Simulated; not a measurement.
**GdCu2C2 (I4/mmm): the Drude term of Re ε in the infrared**

Re ε of GdCu2C2 (I4/mmm) along x at low photon energies is read from one computed spectrum; the carriers' damping was typed as γ = 0.1 eV. x, y and z are the Cartesian axes of the input cell.

Symmetry: I4/mmm, No. 139, tetragonal system. Conventional cell: a = 3.619 Å, b = 3.619 Å, c = 8.739 Å, α = 90.00°, β = 90.00°, γ = 90.00°. Gd on site a is surrounded by 8 C at 2.67 Å and 8 Cu at 2.84 Å. Around Cu on site d lie 4 C at 2.31 Å and 4 Cu at 2.56 Å. C on site e has 1 C at 1.50 Å as nearest neighbours.

Method: PBE, independent particles, k-mesh 13×13×13 with interpolation inside its cells, Gaussian parameter 0.15 eV.

Launch of the response step: `dft run input.yaml --threads 2 --pin off --max-ram 5120MiB --backend cpu --events-out ev --progress --plain --runs-dir out`. The run took 13.5 min, on 2 threads of Arm Neoverse V1 (shared host).

```tsv
photon energy E (eV)	wavelength (µm)	Re ε
0.25	4.96	-298.2
0.30	4.13	-210.0
0.35	3.54	-153.1
0.40	3.10	-114.3
0.50	2.48	?
0.60	2.07	-39.0
0.70	1.77	-25.0
```

A Drude term over a constant background gives Re ε = ε_b − ωp²/(E² + γ²), linear in 1/(E² + γ²).

Working, on the rows shown:

| x = 1/(E² + γ²) (eV⁻²) | y = Re ε |
| --- | --- |
| 13.7931 | -298.2 |
| 10 | -210 |
| 7.54717 | -153.1 |
| 5.88235 | -114.3 |
| 2.7027 | -39 |
| 2 | -25 |

Means: x̄ = 6.9876, ȳ = -139.93. Σ(x − x̄)(y − ȳ) = -2330, Σ(x − x̄)² = 100.2. Slope = -2330 / 100.2 = -23.26; intercept = ȳ − slope · x̄ = 22.586. The line misses the rows shown by at most 1.3.

Problem. Predict the last column of the withheld row from the fit.

Solution. At x = 3.8462 the line gives y = -66.869. The run gave -66.0, so the interpolation is off by 0.87, 0.3 % of the range in the table.

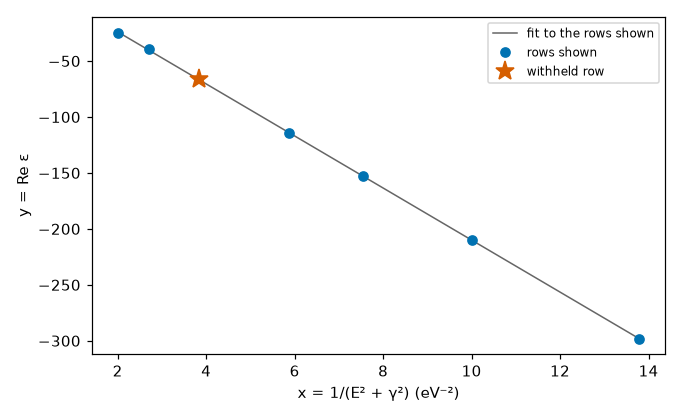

Refitted with all rows, the slope is -23.28 and the intercept 22.852. These give ωp = √(−slope) = 4.82 eV, against 4.85 eV from the program's Fermi-surface sum, and a background ε_b = 22.9 from interband transitions. The structure is a model and need not exist. The values come from a sum over the points of one k-mesh and carry its error, which is largest for Fermi-surface quantities. Spin-orbit coupling is left out.

[Logs are printed without paths, hosts, clocks, repeated set-up lines and the standing remarks that a program may print on its own settings, such as how far it seeks lower states.]
